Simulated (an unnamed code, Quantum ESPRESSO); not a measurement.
## CaF2 (Fluorite): a worked LO-TO splitting

How high does the longitudinal optical mode of CaF2 (Fluorite) lie, given the transverse one, the Born charge and ε∞?

Method: DFT LDA, scalar-relativistic, plane waves, PseudoDojo norm-conserving pseudopotentials, in Quantum ESPRESSO 8.0 development, patched.

### 1. Set-up

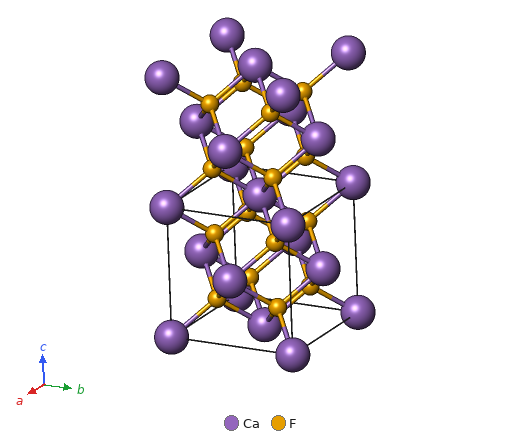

The starting structure, seen slightly off an axis (calcium purple, fluorine orange). 1×1×2 cells are drawn. This picture shows the conventional cell, with its axes. Some periodic images of atoms are drawn too.

As a file:

```cif
data_structure
_symmetry_space_group_name_H-M 'Fm-3m'
_symmetry_Int_Tables_number 225
_cell_length_a 5.3204
_cell_length_b 5.3204
_cell_length_c 5.3204
_cell_angle_alpha 90.000
_cell_angle_beta 90.000
_cell_angle_gamma 90.000
_cell_volume 150.60
loop_
_atom_site_label
_atom_site_type_symbol
_atom_site_symmetry_multiplicity
_atom_site_Wyckoff_symbol
_atom_site_fract_x
_atom_site_fract_y
_atom_site_fract_z
_atom_site_occupancy
Ca1 Ca 4 a 0.00000 0.00000 0.00000 1
F1 F 8 c 0.75000 0.25000 0.75000 1
```

This is the cell after its relaxation at this level of theory, not the database cell from which that began.

### 2. What the response run gave

A linear-response run on the relaxed cell, with the response to an electric field; only its zone-centre results are used. Cutoff 84 Ry, k mesh 8×8×8.

Output:

```text
[banners, grids, parts of the stress and lines that vanish by symmetry left out]
Program PHONON v.8.0dev
     Dynamical matrices for q-points given in input
     (   1q-points):
[...]
Exchange-correlation= PW
                           (   1   4   0   0   0   0   0)
[...]
kinetic-energy cut-off    =      84.0000  Ry
     charge density cut-off    =     336.0000  Ry
     convergence threshold     =      1.0E-18
[...]
Exchange-correlation= PW
                           (   1   4   0   0   0   0   0)
[...]
q = (   0.0000000   0.0000000   0.0000000 )
     49 Sym.Ops. (with q -> -q+G )
     G cutoff =  430.1693  (  26469 G-vectors)     FFT grid: ( 45, 45, 45)
     number of k points=    29
[...]
Mode symmetry, O_h (m-3m)  point group:
[...]
Dielectric constant
[...]
End of electric fields calculation
          Dielectric constant in cartesian axis
          (       2.364848774       0.000000000       0.000000000 )
          (       0.000000000       2.364848774      -0.000000000 )
          (       0.000000000      -0.000000000       2.364848774 )
          Effective charges (d Force / dE) in cartesian axis without acoustic sum rule applied (asr)
           atom    1  Ca    Mean Z*:        2.38209
      Ex  (        2.38209        0.00000       -0.00000 )
      Ey  (        0.00000        2.38209        0.00000 )
      Ez  (       -0.00000        0.00000        2.38209 )
           atom    2  F     Mean Z*:       -1.19098
      Ex  (       -1.19098        0.00000       -0.00000 )
      Ey  (        0.00000       -1.19098        0.00000 )
      Ez  (       -0.00000        0.00000       -1.19098 )
           atom    3  F     Mean Z*:       -1.19098
      Ex  (       -1.19098        0.00000       -0.00000 )
      Ey  (        0.00000       -1.19098        0.00000 )
      Ez  (       -0.00000        0.00000       -1.19098 )
          Effective charges Sum: Mean:        0.00014
[...]
Effective charges (d Force / dE) in cartesian axis with asr applied:
           atom    1  Ca    Mean Z*:        2.38204
[...]
atom    2  F     Mean Z*:       -1.19102
[...]
atom    3  F     Mean Z*:       -1.19102
[...]
Dielectric constant from finite-differences
          (       2.364837888      -0.000000000      -0.000000000 )
          (      -0.000000000       2.364837888       0.000000000 )
          (      -0.000000000       0.000000000       2.364837888 )
[...]
(      -0.000000000       0.000000000      -0.000000000 )
          (      -0.000000000       0.000000000      -0.000000000 )
[...]
(       0.000000000       0.000000000      -0.000000000 )
          (       0.115719130      -0.000000000       0.000000000 )
          (      -0.000000000       0.115719130       0.000000000 )
          (       0.115719130       0.000000000      -0.000000000 )
          (       0.000000000      -0.000000000      -0.000000000 )
[...]
Representation #   1 modes #   1   2   3
[...]
End of self-consistent calculation
     Convergence has been achieved
     Representation #   2 modes #   4   5   6
[...]
End of self-consistent calculation
     Convergence has been achieved
     Representation #   3 modes #   7   8   9
[...]
End of self-consistent calculation
     Convergence has been achieved
[...]
Dielectric constant in cartesian axis
          (       2.364848774       0.000000000       0.000000000 )
          (       0.000000000       2.364848774      -0.000000000 )
          (       0.000000000      -0.000000000       2.364848774 )
          Effective charges (d Force / dE) in cartesian axis without acoustic sum rule applied (asr)
           atom    1  Ca    Mean Z*:        2.38209
      Ex  (        2.38209        0.00000       -0.00000 )
      Ey  (        0.00000        2.38209        0.00000 )
      Ez  (       -0.00000        0.00000        2.38209 )
           atom    2  F     Mean Z*:       -1.19098
      Ex  (       -1.19098        0.00000       -0.00000 )
      Ey  (        0.00000       -1.19098        0.00000 )
      Ez  (       -0.00000        0.00000       -1.19098 )
           atom    3  F     Mean Z*:       -1.19098
      Ex  (       -1.19098        0.00000       -0.00000 )
      Ey  (        0.00000       -1.19098        0.00000 )
      Ez  (       -0.00000        0.00000       -1.19098 )
          Effective charges Sum: Mean:        0.00014
[...]
Effective charges (d Force / dE) in cartesian axis with asr applied:
           atom    1  Ca    Mean Z*:        2.38204
[...]
atom    2  F     Mean Z*:       -1.19102
[...]
atom    3  F     Mean Z*:       -1.19102
[...]
q = (    0.000000000   0.000000000   0.000000000 )
[...]
freq (    1) =      -0.051570 [THz] =      -1.720184 [cm-1]
     freq (    2) =      -0.051570 [THz] =      -1.720184 [cm-1]
     freq (    3) =      -0.051570 [THz] =      -1.720184 [cm-1]
     freq (    4) =       8.358751 [THz] =     278.817929 [cm-1]
     freq (    5) =       8.358751 [THz] =     278.817929 [cm-1]
     freq (    6) =       8.358751 [THz] =     278.817929 [cm-1]
     freq (    7) =      10.180156 [THz] =     339.573447 [cm-1]
     freq (    8) =      10.180156 [THz] =     339.573447 [cm-1]
     freq (    9) =      10.180156 [THz] =     339.573447 [cm-1]
[...]
Mode symmetry, O_h (m-3m)  point group:
     freq (   1-   3) =         -1.7  [cm-1]   --> T_1u G_15  G_4- I
     freq (   4-   6) =        278.8  [cm-1]   --> T_1u G_15  G_4- I
     freq (   7-   9) =        339.6  [cm-1]   --> T_2g G_25' G_5+ R

   JOB DONE.
```

```csv
quantity,value
cell volume Ω (Å³),37.651
mass of Ca (u),40.078
mass of F (u),18.998
"Born charge of Ca, raw (e)",2.382
"Born charge of F, raw (e)",-1.191
ε∞,2.365
ω(TO) after the sum rule (cm⁻¹),278.8
```

### 3. The calculation

The charges must sum to zero over the cell; taking off their mean, 0.000 e, leaves Z* = 2.382 e on Ca. In the polar mode Ca moves against the two F, so the reduced mass is μ = 40.08 × 38.00 / 78.07 = 19.505 u.

A longitudinal wave builds up a field that adds to the restoring force: ω(LO)² = ω(TO)² + 4π Z*² / (μ Ω ε∞), in Hartree atomic units. With μ = 35555 electron masses and Ω = 254.08 bohr³ the second term is 3.3377e-06 Ha², or 160774 cm⁻² (1 Ha = 219474.6 cm⁻¹).

So ω(LO) = √(77741 + 160774) = 488.4 cm⁻¹, and by the Lyddane-Sachs-Teller relation ε₀ = ε∞ (ω(LO)/ω(TO))² = 7.26.

### 4. Check against the program

The analysis program adds the same non-analytic term to the full matrix, here for q along (1 0 0).

Output:

```text
[banners, grids, parts of the stress and lines that vanish by symmetry left out]
[banner, memory and clock lines left out]
Program DYNMAT v.8.0dev

     Reading Dynamical Matrix from file g.dyn
     ...Force constants read
     ...epsilon and Z* read
     ...Raman cross sections read

     Polarizability (A^3 units)
     multiply by 0.687309 for Clausius-Mossotti correction (not under assume_isolated = 'mt')
         4.089337    0.000000    0.000000
         0.000000    4.089337   -0.000000
         0.000000   -0.000000    4.089337

     IR activities are in (D/A)^2/amu units
     Raman activities are in A^4/amu units
     multiply Raman by 0.223156 for Clausius-Mossotti correction (not under assume_isolated = 'mt')

# mode   [cm-1]    [THz]      IR          Raman   depol.fact
    1     -0.00   -0.0000    0.0000         0.0000    0.4571
    2      0.00    0.0000    0.0000         0.0000    0.4961
[...]
8    339.58   10.1804    0.0000         0.9490    0.7500
    9    488.37   14.6411    6.7116         0.0000    0.7433

[end of the log left out, with the tail of the file of modes that dynmat.x writes under the same name]
```

ε₀ comes from the program's run without a direction of q.

| quantity | by hand | program |
| --- | --- | --- |
| ω(LO) (cm⁻¹) | 488.4 | 488.4 |
| ε₀ | 7.26 | 7.26 |

### 5. What came out

| Property | Result |
| --- | --- |
| TO mode | 278.8 cm⁻¹ |
| LO mode | 488.4 cm⁻¹ |
| static dielectric constant | 7.255 |

**Reading.** The LO mode of CaF2 (Fluorite) lies at 488 cm⁻¹, 210 cm⁻¹ above the TO mode; the formula meets the program within 0.1 cm⁻¹, as it must for a cubic crystal with one polar mode. ω(LO)² − ω(TO)² goes with Z*²/ε∞: an error of 5 % in ε∞ would move the LO mode by 7.9 cm⁻¹, and semilocal functionals tend to overestimate ε∞. These are harmonic values at zero temperature, at the volume of this functional, for the structure held cubic; stability elsewhere in the zone is no part of this calculation.

Measured cost of this study's runs, whether or not they are used above (LDA, CaF2, 3 atoms, k-mesh 8×8×8, cutoff 84 Ry), on shared hosts:

| program | run | hardware | runs | wall time |
| --- | --- | --- | --- | --- |
| Quantum ESPRESSO's pw.x | SCF | 2 MPI ranks of AMD EPYC 9R14 (Zen 4) | 1 | 14 s |
| Quantum ESPRESSO's ph.x | phonons by linear response | 2 MPI ranks of AMD EPYC 9R14 (Zen 4) | 1 | 12 min |
| Quantum ESPRESSO's dynmat.x | zone-centre modes, IR and Raman | 1 thread of AMD EPYC 9R14 (Zen 4) | 2 | 0.62 to 0.65 s each |

Each time is that of one step. Some steps read the files of earlier runs, which need not all be listed here.

[Host names and launcher messages were left out of these logs when they were recorded.]

[Logs are printed without paths, hosts, clocks, repeated set-up lines and the standing remarks that a program may print on its own settings, such as how far it seeks lower states.]

[Hosts, paths, dates, database ids (printed as entryN), source tags and the programs' standing remarks are cut or masked in the printed files.]
